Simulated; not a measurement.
# Pt: relaxation and set-up runs

Aim: relax Pt, then run the references that a scan would need.

This is Pt in the hcp structure; at room conditions it is fcc.

Method: DFT PBEsol, scalar-relativistic, plane waves, PAW.

## 1. The starting structure

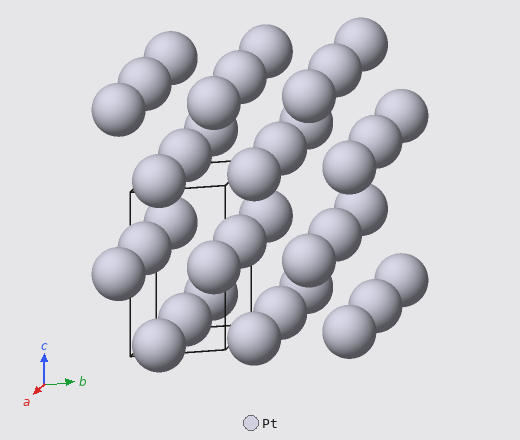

The starting structure, seen slightly off an axis (platinum light grey). 3×3×2 cells are drawn.

Coordinates:

```
Pt
1.0
     2.76067    0.00000    0.00000
    -1.38033    2.39081    0.00000
     0.00000    0.00000    4.79213
Pt
2
Direct
  0.66667 0.33333 0.75000
  0.33333 0.66667 0.25000
```

Source of the structure: the Materials Project (structure only).

## 2. A first look at the start

Contents of input.yaml:

```yaml
crystal:
  lattice:
    - [2.7606656158, 0.0, 0.0]
    - [-1.3803328079, 2.3908065546, 0.0]
    - [0.0, 0.0, 4.792134]
  atoms:
    - { symbol: Pt, position: [0.66666667, 0.33333333, 0.75] }
    - { symbol: Pt, position: [0.33333333, 0.66666667, 0.25] }
basis:
  ecutwfc: 420
kpoints:
  mp_grid: { grid: [9, 9, 4] }
hamiltonian:
  xc: pbesol
  pseudopotentials: { kind: paw, paw: { folder: soft_1 } }
scf:
  occupations: { method: gaussian, width: 0.1 }
output:
  forces: true
  stress: true
  eigenvalues: true
```

Launch:

```bash
dft run input.yaml --threads 2 --pin off --max-ram 4096MiB --backend cpu --events-out ev --progress --plain --runs-dir out
```

The program printed (excerpt; [...] marks lines left out):

```text
Warning: <dir> the record states the generating functional pbe (its physics header spells it `PBE`), which answers neither for hamiltonian.xc's functional nor for the pbesol family's — results may be inconsistent (PPs are generated against a specific XC)
Warning: RAYON_NUM_THREADS=2 ignored (pool sized by the plan → 2); use --threads N
[...]
Pseudopotentials: kind: paw
Pseudopotential: Pt, paw, valence charge 18, recommended cutoff 420 eV (normal), <dir>
Functional definition: PBEsol
[...]
Crystal: 2 atoms, lattice volume = 31.629 Å³
Basis set: ecut = 420 eV, 623 PW (Γ), exchange–correlation on 40×40×72 points (8 copies of the dense FFT grid, shifted against one another)
Bands: 22, of which v1, the nominal top of the filled ones, is band 18 counted from 1 (17 counted from 0)
Symmetry: 24 space group operations
Space group: P63/mmc (ITA 194), of the structure as read, at distance tolerance 3.2e-5 Å
k-points: 36 of 324
[...]
SCF iter   1: F=—  HF=-24771.461584 eV  |F-HF|=—  |Δ(HF+E_count)|=         —  Δρ=9.23e-2  dr2=2.63e0  ethr=3.10e-3  ⟨swp⟩=4.2  Hψ=2970  notcnv=0
[...]
SCF iter   7: F=-24770.600160 eV  HF=-24770.600160 eV  |F-HF|=1.52e-8  |Δ(HF+E_count)|=   4.45e-8  Δρ=9.83e-6  dr2=2.71e-8  ethr=2.78e-10  ⟨swp⟩=4.4  Hψ=2807  notcnv=0
[...]
SCF converged after 7 iterations
Free energy (F): -24770.600160 eV
[...]
E sigma→0 (E₀):  -24770.587712 eV
Entropy (-TS):   -0.024898 eV (-12.449 meV/atom)
Fermi energy:    21.746079 eV
[...]
--- Forces (eV/Å), atoms counted from 1 ---
  atom   1  Pt    -0.00000000     0.00000000    -0.00000000
  atom   2  Pt    -0.00000000    -0.00000000     0.00000000
[...]
--- Stress (GPa, compression-positive) ---
      -11.339442      -0.000000      -0.000000
        0.000000     -11.339442      -0.000000
       -0.000000      -0.000000      -9.989461
  P = ⅓ Tr σ = -10.8894 GPa (-108.894 kbar)
--- Band table (eV; the first three rows and the last of 36) ---
  k-point 0: bands = ["-76.6768", "-76.6579", "-30.8390", "-30.6452", "-30.6452", "-30.6054", "-30.6054", "-30.5111", "11.9910", "14.6560", "17.7968", "18.3289", "18.3289", "18.6948", "18.6948", "19.9608", "19.9608", "20.9642", "21.5430", "21.5430", "26.3869", "36.8059"]
[...]
```

Run time: 1.5 s. Hardware: 2 threads of Arm Neoverse N1, shared host; peak memory 0.27 GiB.

Read-out: pressure -10.9 GPa, largest force 0.00 eV/Å, gap on this mesh none (metal). Stress or forces are large, so a loose relaxation on a coarse mesh comes first.

## 3. Rough relaxation on the coarse mesh

Changes to input.yaml since step 2:

```diff
@@ -21 +21,6 @@
   eigenvalues: true
+relax:
+  adjacent_minimum: "off"
+  f_tol: 0.05
+  max_steps: 80
+  cell: { stress_tol: 0.5 }
```

Launch:

```bash
dft run input.yaml --threads 2 --pin off --max-ram 4096MiB --backend cpu --events-out ev --progress --plain --runs-dir out
```

The program printed:

```text
Warning: <dir> the record states the generating functional pbe (its physics header spells it `PBE`), which answers neither for hamiltonian.xc's functional nor for the pbesol family's — results may be inconsistent (PPs are generated against a specific XC)
Warning: RAYON_NUM_THREADS=2 ignored (pool sized by the plan → 2); use --threads N
Engine: dft, aarch64-unknown-linux-gnu
[... 3 set-up lines as earlier in the session ...]
  exchange = pbesol_x
  correlation = pbesol_c
Crystal: 2 atoms, lattice volume = 31.629 Å³
Basis set: ecut = 420 eV, 623 PW (Γ), exchange–correlation on 40×40×72 points (8 copies of the dense FFT grid, shifted against one another)
Bands: 22, of which v1, the nominal top of the filled ones, is band 18 counted from 1 (17 counted from 0)
[... 2 set-up lines as earlier in the session ...]
k-points: 36 of 324
Non-local potential: Pt, projectors of the file, l = 0: 3, l = 1: 2, l = 2: 2, l = 3: 1
PAW form: soft (Blöchl's): semilocal exchange-correlation on the pseudo side does not see the compensation charge
PAW frozen core: Pt, regenerated for the run's functional, and the local potential with it (the file was generated under x = pbe(κ = 0.804, μ = 0.2195149727645171), c = pbe(β = 0.06672455060314922))
PAW one-centre angular grid: Pt, 590 points (default); XC on 64 Gauss nodes
Initial density: superposition of atomic densities (chi_scale 0.1, normalization cell)
Initial wavefunctions: pseudopotential atomic-orbital guess
Functional: x = pbesol(κ = 0.804, μ = 0.12345679012345678), c = pbesol(β = 0.046)
SCF iter   1: F=—  HF=-24771.461584 eV  |F-HF|=—  |Δ(HF+E_count)|=         —  Δρ=9.23e-2  dr2=2.63e0  ethr=3.10e-3  ⟨swp⟩=4.2  Hψ=2970  notcnv=0
preconditioner: auto → Kerker (q_TF=auto, 2.788 Å⁻¹)  [metal: Δε(μ)=0.032 eV  Ē_g=8.964 eV  σ=0.100 eV  W_gap=0.18  n_scr=10 (ndim 8)  ℏωp=29.5 eV  f_vac=0.000  D(μ)=4.53/eV (n_scr^D=66)]
SCF iter   2: F=—  HF=-24770.810928 eV  |F-HF|=—  |Δ(HF+E_count)|=   6.51e-1  Δρ=4.76e-2  dr2=6.90e-1  ethr=3.10e-3  ⟨swp⟩=2.8  Hψ=1547  notcnv=0
SCF iter   3: F=—  HF=-24770.600264 eV  |F-HF|=—  |Δ(HF+E_count)|=   2.11e-1  Δρ=6.83e-3  dr2=7.30e-3  ethr=1.92e-3  ⟨swp⟩=2.0  Hψ=1272  notcnv=0
SCF iter   4: F=—  HF=-24770.600193 eV  |F-HF|=—  |Δ(HF+E_count)|=   7.10e-5  Δρ=1.09e-3  dr2=3.91e-4  ethr=2.03e-5  ⟨swp⟩=1.4  Hψ=1148  notcnv=0
SCF iter   5: F=—  HF=-24770.600159 eV  |F-HF|=—  |Δ(HF+E_count)|=   3.37e-5  Δρ=3.59e-4  dr2=2.84e-5  ethr=1.09e-6  ⟨swp⟩=2.1  Hψ=1157  notcnv=0
SCF iter   6: F=—  HF=-24770.600161 eV  |F-HF|=—  |Δ(HF+E_count)|=   1.23e-6  Δρ=4.70e-5  dr2=5.71e-7  ethr=7.89e-8  ⟨swp⟩=2.6  Hψ=1441  notcnv=0
SCF iter   7: F=-24770.600160 eV  HF=-24770.600160 eV  |F-HF|=1.51e-8  |Δ(HF+E_count)|=   4.41e-8  Δρ=9.82e-6  dr2=2.71e-8  ethr=2.78e-10  ⟨swp⟩=4.4  Hψ=2807  notcnv=0
SCF 1 converged in 7 iterations: F = -24770.600160 eV  dr2 = 2.71e-8
relax step   1: F+E_penalty+E_count = -24770.60016047 eV  Δ(F+E_penalty+E_count) = +0.000e0 eV  max|allowed force component| = 1.295e-16 eV/Å  Δτ_max = 0.0000 Å  P = -10.889 GPa  Ω = 31.629 Å³  (7 SCF iters, dr2 threshold 1.00e-7 eV, accepted)
Crystal: 2 atoms, lattice volume = 27.851 Å³
Basis set: ecut = 420 eV, 549 PW (Γ), exchange–correlation on 40×40×72 points (8 copies of the dense FFT grid, shifted against one another)
Initial density: handed on by an earlier stage of this run
Initial wavefunctions: those handed on with the density
iter 1 solved again at ethr=3.43e-5 eV; its pass at ethr=3.10e-3 eV (dr2=1.23e-2 eV) is discarded
SCF iter   1: F=—  HF=-24770.447097 eV  |F-HF|=—  |Δ(HF+E_count)|=         —  Δρ=9.03e-3  dr2=1.22e-2  ethr=3.43e-5  ⟨swp⟩=1.4  Hψ=4286  notcnv=0
preconditioner: auto → Kerker (q_TF=auto, 2.848 Å⁻¹)  [metal: Δε(μ)=0.044 eV  Ē_g=10.355 eV  σ=0.100 eV  W_gap=0.24  n_scr=10 (ndim 8)  ℏωp=31.5 eV  f_vac=0.000  D(μ)=4.07/eV (n_scr^D=66)]
SCF iter   2: F=—  HF=-24770.446310 eV  |F-HF|=—  |Δ(HF+E_count)|=   7.87e-4  Δρ=5.34e-3  dr2=4.05e-3  ethr=3.38e-5  ⟨swp⟩=1.0  Hψ=792  notcnv=0
SCF iter   3: F=—  HF=-24770.445865 eV  |F-HF|=—  |Δ(HF+E_count)|=   4.45e-4  Δρ=4.94e-4  dr2=4.16e-5  ethr=1.13e-5  ⟨swp⟩=2.1  Hψ=1077  notcnv=0
SCF iter   4: F=—  HF=-24770.445869 eV  |F-HF|=—  |Δ(HF+E_count)|=   4.03e-6  Δρ=1.29e-4  dr2=2.45e-6  ethr=1.16e-7  ⟨swp⟩=2.3  Hψ=1433  notcnv=0
iter 5 did not close the SCF: its close was put off for the readings that it lacked (scf_convergence_deferred on its scf_iter line)
SCF iter   5: F=-24770.445869 eV  HF=-24770.445869 eV  |F-HF|=1.51e-8  |Δ(HF+E_count)|=   1.20e-7  Δρ=2.27e-5  dr2=1.03e-7  ethr=6.81e-9  ⟨swp⟩=2.1  Hψ=1171  notcnv=0
SCF iter   6: F=-24770.445869 eV  HF=-24770.445869 eV  |F-HF|=6.37e-10  |Δ(HF+E_count)|=   7.00e-9  Δρ=5.07e-6  dr2=4.55e-9  ethr=2.86e-10  ⟨swp⟩=2.0  Hψ=2705  notcnv=0
SCF 2 converged in 6 iterations: F = -24770.445869 eV  dr2 = 4.55e-9
relax step   2: F+E_penalty+E_count = -24770.44586937 eV  Δ(F+E_penalty+E_count) = +1.543e-1 eV  max|allowed force component| = 6.939e-17 eV/Å  Δτ_max = 0.0000 Å  P = +29.299 GPa  Ω = 27.851 Å³  energy of the carried Pulay correction = +1.478e-3 eV  (6 SCF iters, dr2 threshold 2.00e-7 eV, rejected (line search))
Crystal: 2 atoms, lattice volume = 30.515 Å³
Basis set: ecut = 420 eV, 597 PW (Γ), exchange–correlation on 40×40×72 points (8 copies of the dense FFT grid, shifted against one another)
iter 1 solved again at ethr=1.79e-5 eV; its pass at ethr=3.10e-3 eV (dr2=6.44e-3 eV) is discarded
SCF iter   1: F=—  HF=-24770.647242 eV  |F-HF|=—  |Δ(HF+E_count)|=         —  Δρ=6.34e-3  dr2=6.46e-3  ethr=1.79e-5  ⟨swp⟩=1.7  Hψ=4404  notcnv=0
preconditioner: auto → Kerker (q_TF=auto, 2.805 Å⁻¹)  [metal: Δε(μ)=0.045 eV  Ē_g=9.427 eV  σ=0.100 eV  W_gap=0.25  n_scr=10 (ndim 8)  ℏωp=30.1 eV  f_vac=0.000  D(μ)=4.74/eV (n_scr^D=66)]
SCF iter   2: F=—  HF=-24770.647103 eV  |F-HF|=—  |Δ(HF+E_count)|=   1.39e-4  Δρ=3.81e-3  dr2=2.29e-3  ethr=1.79e-5  ⟨swp⟩=1.0  Hψ=792  notcnv=0
SCF iter   3: F=—  HF=-24770.646903 eV  |F-HF|=—  |Δ(HF+E_count)|=   2.01e-4  Δρ=3.64e-4  dr2=3.20e-5  ethr=6.36e-6  ⟨swp⟩=2.0  Hψ=1105  notcnv=0
SCF iter   4: F=—  HF=-24770.646901 eV  |F-HF|=—  |Δ(HF+E_count)|=   1.95e-6  Δρ=9.71e-5  dr2=1.67e-6  ethr=8.88e-8  ⟨swp⟩=2.3  Hψ=1249  notcnv=0
SCF iter   5: F=—  HF=-24770.646901 eV  |F-HF|=—  |Δ(HF+E_count)|=   6.14e-7  Δρ=2.15e-5  dr2=1.04e-7  ethr=4.65e-9  ⟨swp⟩=2.1  Hψ=1136  notcnv=0
SCF iter   6: F=—  HF=-24770.646901 eV  |F-HF|=—  |Δ(HF+E_count)|=   2.41e-9  Δρ=3.21e-6  dr2=2.50e-9  ethr=2.88e-10  ⟨swp⟩=2.2  Hψ=1284  notcnv=0
SCF iter   7: F=-24770.646901 eV  HF=-24770.646901 eV  |F-HF|=9.46e-11  |Δ(HF+E_count)|=  8.00e-11  Δρ=8.25e-7  dr2=1.82e-10  ethr=5.56e-12  ⟨swp⟩=4.0  Hψ=2506  notcnv=0
SCF 3 converged in 7 iterations: F = -24770.646901 eV  dr2 = 1.82e-10
relax step   3: F+E_penalty+E_count = -24770.64690144 eV  Δ(F+E_penalty+E_count) = -4.674e-2 eV  max|allowed force component| = 4.626e-17 eV/Å  Δτ_max = 0.0000 Å  P = -2.099 GPa  Ω = 30.515 Å³  energy of the carried Pulay correction = +4.199e-4 eV  (7 SCF iters, accepted)
Crystal: 2 atoms, lattice volume = 30.261 Å³
iter 1 solved again at ethr=1.30e-7 eV; its pass at ethr=3.10e-3 eV (dr2=4.68e-5 eV) is discarded
SCF iter   1: F=—  HF=-24770.648522 eV  |F-HF|=—  |Δ(HF+E_count)|=         —  Δρ=6.29e-4  dr2=7.49e-5  ethr=1.30e-7  ⟨swp⟩=2.0  Hψ=3933  notcnv=0
preconditioner: auto → Kerker (q_TF=auto, 2.808 Å⁻¹)  [metal: Δε(μ)=0.048 eV  Ē_g=9.502 eV  σ=0.100 eV  W_gap=0.27  n_scr=10 (ndim 8)  ℏωp=30.2 eV  f_vac=0.000  D(μ)=4.71/eV (n_scr^D=66)]
SCF iter   2: F=—  HF=-24770.648513 eV  |F-HF|=—  |Δ(HF+E_count)|=   9.49e-6  Δρ=3.71e-4  dr2=2.43e-5  ethr=1.30e-7  ⟨swp⟩=1.3  Hψ=844  notcnv=0
SCF iter   3: F=—  HF=-24770.648509 eV  |F-HF|=—  |Δ(HF+E_count)|=   3.82e-6  Δρ=3.97e-5  dr2=3.44e-7  ethr=6.74e-8  ⟨swp⟩=2.3  Hψ=1140  notcnv=0
iter 4 did not close the SCF: its close was put off for the readings that it lacked (scf_convergence_deferred on its scf_iter line)
SCF iter   4: F=-24770.648509 eV  HF=-24770.648509 eV  |F-HF|=7.13e-10  |Δ(HF+E_count)|=   2.46e-8  Δρ=1.11e-5  dr2=2.14e-8  ethr=9.57e-10  ⟨swp⟩=2.2  Hψ=1254  notcnv=0
iter 5 did not close the SCF: its close was put off for the readings that it lacked (scf_convergence_deferred on its scf_iter line)
SCF iter   5: F=-24770.648509 eV  HF=-24770.648509 eV  |F-HF|=6.18e-11  |Δ(HF+E_count)|=   2.74e-9  Δρ=1.86e-6  dr2=8.03e-10  ethr=5.95e-11  ⟨swp⟩=2.0  Hψ=1146  notcnv=0
SCF iter   6: F=-24770.648509 eV  HF=-24770.648509 eV  |F-HF|=7.28e-12  |Δ(HF+E_count)|=  1.82e-11  Δρ=3.14e-7  dr2=2.15e-11  ethr=2.23e-12  ⟨swp⟩=1.0  Hψ=2065  notcnv=0
SCF 4 converged in 6 iterations: F = -24770.648509 eV  dr2 = 2.15e-11
relax step   4: F+E_penalty+E_count = -24770.64850886 eV  Δ(F+E_penalty+E_count) = -1.607e-3 eV  max|allowed force component| = 3.701e-17 eV/Å  Δτ_max = 0.0000 Å  P = +0.217 GPa  Ω = 30.261 Å³  energy of the carried Pulay correction = +5.179e-4 eV  (6 SCF iters, dr2 threshold 2.00e-7 eV, accepted)
Basis set: ecut = 420 eV, 597 PW (Γ), exchange–correlation on 40×40×64 points (8 copies of the dense FFT grid, shifted against one another)
Initial wavefunctions: pseudopotential atomic-orbital guess (no wavefunctions were taken with the density)
iter 1 solved again at ethr=9.28e-9 eV; its pass at ethr=3.10e-3 eV (dr2=3.34e-6 eV) is discarded
SCF iter   1: F=—  HF=-24770.647917 eV  |F-HF|=—  |Δ(HF+E_count)|=         —  Δρ=1.17e-4  dr2=7.23e-7  ethr=9.28e-9  ⟨swp⟩=3.3  Hψ=5283  notcnv=0
preconditioner: auto → Kerker (q_TF=auto, 2.808 Å⁻¹)  [metal: Δε(μ)=0.048 eV  Ē_g=9.503 eV  σ=0.100 eV  W_gap=0.27  n_scr=10 (ndim 8)  ℏωp=30.2 eV  f_vac=0.000  D(μ)=4.70/eV (n_scr^D=66)]
SCF iter   2: F=—  HF=-24770.647899 eV  |F-HF|=—  |Δ(HF+E_count)|=   1.81e-5  Δρ=6.22e-5  dr2=1.88e-7  ethr=2.01e-9  ⟨swp⟩=1.0  Hψ=792  notcnv=0
iter 3 did not close the SCF: its close was put off for the readings that it lacked (scf_convergence_deferred on its scf_iter line)
SCF iter   3: F=-24770.647899 eV  HF=-24770.647899 eV  |F-HF|=3.67e-10  |Δ(HF+E_count)|=   5.14e-8  Δρ=3.48e-6  dr2=7.09e-10  ethr=5.21e-10  ⟨swp⟩=3.0  Hψ=1453  notcnv=0
iter 4 did not close the SCF: its close was put off for the readings that it lacked (scf_convergence_deferred on its scf_iter line)
SCF iter   4: F=-24770.647899 eV  HF=-24770.647899 eV  |F-HF|=1.46e-11  |Δ(HF+E_count)|=  4.77e-10  Δρ=2.73e-7  dr2=8.68e-12  ethr=1.97e-12  ⟨swp⟩=2.1  Hψ=1133  notcnv=0
iter 5 did not close the SCF: its close was put off for the readings that it lacked (scf_convergence_deferred on its scf_iter line)
SCF iter   5: F=-24770.647899 eV  HF=-24770.647899 eV  |F-HF|=3.64e-12  |Δ(HF+E_count)|=  1.09e-11  Δρ=5.42e-8  dr2=6.32e-13  ethr=1.00e-12  ⟨swp⟩=1.0  Hψ=792  notcnv=0
iter 6 did not close the SCF: its close was put off for the readings that it lacked (scf_convergence_deferred on its scf_iter line)
SCF iter   6: F=-24770.647899 eV  HF=-24770.647899 eV  |F-HF|=3.64e-12  |Δ(HF+E_count)|=  7.28e-12  Δρ=6.95e-9  dr2=9.41e-15  ethr=1.00e-12  ⟨swp⟩=1.0  Hψ=792  notcnv=0
SCF iter   7: F=-24770.647899 eV  HF=-24770.647899 eV  |F-HF|=1.82e-11  |Δ(HF+E_count)|=  7.28e-12  Δρ=1.78e-9  dr2=6.74e-16  ethr=1.00e-12  ⟨swp⟩=1.0  Hψ=1728  notcnv=0
SCF 5 converged in 7 iterations: F = -24770.647899 eV  dr2 = 6.74e-16
relax step   5: F+E_penalty+E_count = -24770.64789887 eV  Δ(F+E_penalty+E_count) = +6.100e-4 eV  max|allowed force component| = 3.701e-17 eV/Å  Δτ_max = 0.0000 Å  P = +0.239 GPa  Ω = 30.261 Å³  stress off target by 2.48e-1 GPa  SCF on the basis re-selected at this cell (its energy is not comparable with the rows above)  (7 SCF iters)
basis re-selected at this cell: Δ(F+E_penalty+E_count) = +6.100e-4 eV, ΔP = +0.022 GPa vs the last step (what re-selecting the basis moved, of the pressure what is left beyond the Pulay correction that the steps carried, after the strain that the cell walked since its last selection, with what the two solves' SCF thresholds leave and, on support functions, any second-order correction that the steps lacked; it is no measure of the basis error at this ecutwfc). The dense FFT grid was sized anew with the basis: this SCF ran on 20×20×32 points, the steps before it on 20×20×36, so part of this shift can come from that change (see relax.cell in the input reference). This SCF's stress stands 2.48e-1 GPa from its target on what of the cell is left free (relax.cell.stress_tol is 5.00e-1 GPa) and its largest allowed force component is 3.70e-17 eV/Å (relax.f_tol is 5.00e-2 eV/Å): within both
SCF converged after 7 iterations
Free energy (F): -24770.647899 eV
Harris-Foulkes:  -24770.647899 eV  (|F-HF|=1.82e-11)
Internal energy: -24770.624382 eV  (E = F + TS)
E sigma→0 (E₀):  -24770.636141 eV
Entropy (-TS):   -0.023516 eV (-11.758 meV/atom)
Fermi energy:    23.077001 eV
--- Per-component energies (eV) ---
  E_band       = -267.167799
  E_kinetic    = 1193.842554
  E_local      = -2867.332062  (includes V_loc(G=0)·N_el)
  E_nonlocal   = 414.360647
  E_hartree    = 1086.993738
  E_xc         = -462.174076
  E_vxc        = -542.004171  (∫ρ·V_xc dr)
  E_paw        = -18691.755761  (= ΣΔE_a)
  E_vpaw       = -640.024467  (= ΣTr[D̂ρ^β])
  E_aug_tail   = 0.002225  (compensation charges beyond the density's cutoff)
  E_ewald      = -5445.135709
  E_core_change = 0.574062  (= ΣΔE_core)
  E_smearing   = -0.023516  (= −TS)
  E_closure    = 0.000000  (closes the sum)
  Σ components = -24770.647899   (vs F -24770.647899, Δ=0.00e0)
--- Forces (eV/Å), atoms counted from 1 ---
  atom   1  Pt     0.00000000     0.00000000    -0.00000000
  atom   2  Pt    -0.00000000    -0.00000000     0.00000000
  max |Σ_I F_I| component: 0.00e0 eV/Å
--- Stress (GPa, compression-positive) ---
        0.235044       0.000000       0.000000
        0.000000       0.235044      -0.000000
        0.000000      -0.000000       0.247882
  P = ⅓ Tr σ = 0.2393 GPa (2.393 kbar)
--- Band table (eV; the first three rows and the last of 36) ---
  k-point 0: bands = ["-75.4966", "-75.4728", "-29.7003", "-29.4452", "-29.4452", "-29.3983", "-29.3983", "-29.3101", "12.8449", "15.5491", "18.8405", "19.4095", "19.4095", "19.8061", "19.8061", "21.1532", "21.1532", "22.1049", "22.8609", "22.8609", "28.0219", "38.0645"]
  k-point 1: bands = ["-75.4931", "-75.4763", "-29.6443", "-29.4383", "-29.4383", "-29.4052", "-29.4052", "-29.3684", "13.3847", "15.4408", "18.7211", "19.3557", "19.3557", "19.6570", "19.6570", "20.3341", "21.5331", "21.5331", "22.7320", "22.7320", "30.8109", "37.1147"]
  k-point 2: bands = ["-75.4847", "-75.4847", "-29.5074", "-29.5074", "-29.4218", "-29.4218", "-29.4218", "-29.4218", "14.6453", "14.6453", "18.8167", "18.8167", "19.4173", "19.4173", "19.4173", "19.4173", "22.2445", "22.2445", "22.2445", "22.2445", "35.2627", "35.2627"]
  k-point 35: bands = ["-75.4518", "-75.4518", "-29.7670", "-29.7670", "-29.7340", "-29.7340", "-29.4086", "-29.4086", "17.6268", "17.6268", "18.2533", "18.2533", "19.1543", "19.1543", "20.5017", "20.5017", "22.9006", "22.9006", "29.8372", "29.8372", "29.8902", "29.8902"]
--- Relaxed structure (4 steps of the walk, 3 accepted, 1 SCFs on fresh bases) ---
  F+E_penalty+E_count = -24770.64789887 eV   max|allowed force component| = 3.701e-17 eV/Å   (the final SCF, on the basis selected at the relaxed cell)
  cell:  # Å, volume = 30.2606 Å³
    - [2.7207320498517045, -2.2416301670033007e-34, 3.6426490213803635e-34]
    - [-1.3603660249258522, 2.3562230720620856, -1.30247096452272e-18]
    - [6.323135306809034e-34, -2.6106735323461064e-18, 4.72036401167774]
  atoms:
    - { symbol: Pt, position: [0.6666666666666666, 0.3333333333333333, 0.75] }
    - { symbol: Pt, position: [0.3333333333333333, 0.6666666666666666, 0.25] }
```

It took 6.6 s on 2 threads of Arm Neoverse N1, shared host; peak memory 0.29 GiB.

Step by step:

```csv
step,E - E(step 1) (eV/cell),largest force component (eV/Å),pressure (GPa),volume (Å³)
1,0.0000,0.0000,-10.89,31.63
2,0.1543,0.0000,29.30,27.85
3,-0.0467,0.0000,-2.10,30.51
4,-0.0483,0.0000,0.22,30.26
5,-0.0477,0.0000,0.24,30.26
```

Step 1 is the start. Step 5 repeats the geometry before it on a plane-wave basis chosen anew for that cell, so its energy need not be comparable with the rows above. Step 2 was tried and not accepted.

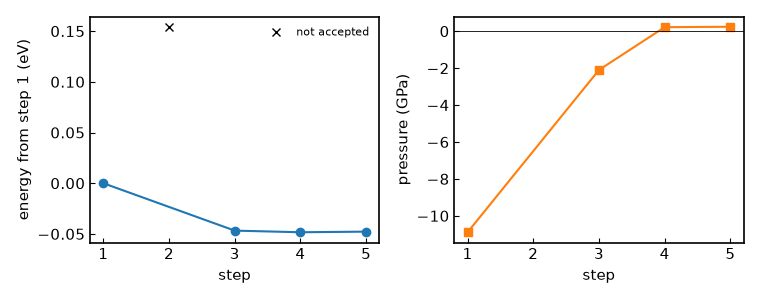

Energy and pressure along the relaxation.

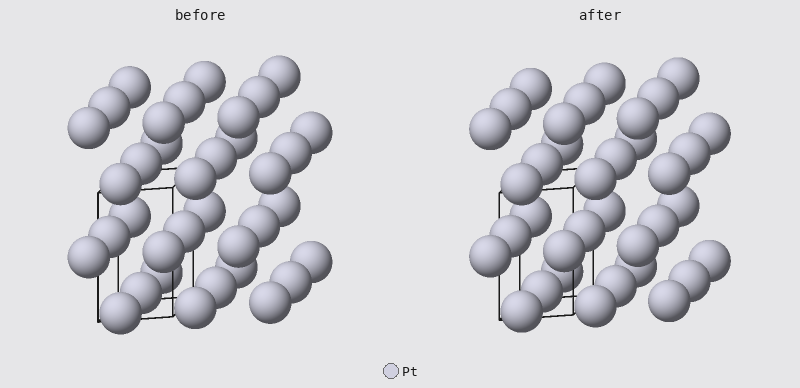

The structure before (left) and after (right) the relaxation, drawn at the same scale. The change is too small to see at this scale.

|  | before | after | change |
| --- | --- | --- | --- |
| a (Å) | 2.761 | 2.721 | -1.4 % |
| b (Å) | 2.761 | 2.721 | -1.4 % |
| c (Å) | 4.792 | 4.720 | -1.5 % |
| volume (Å³/atom) | 15.81 | 15.13 | -4.3 % |
| shortest distance (Å) | 2.761 | 2.721 | -1.4 % |
| space group (0.01 Å) | P6_3/mmc | P6_3/mmc | same |

The run keeps the 24 symmetry operations of the start, so it could not have lowered the symmetry.

(Continued in part 2 of 2.)
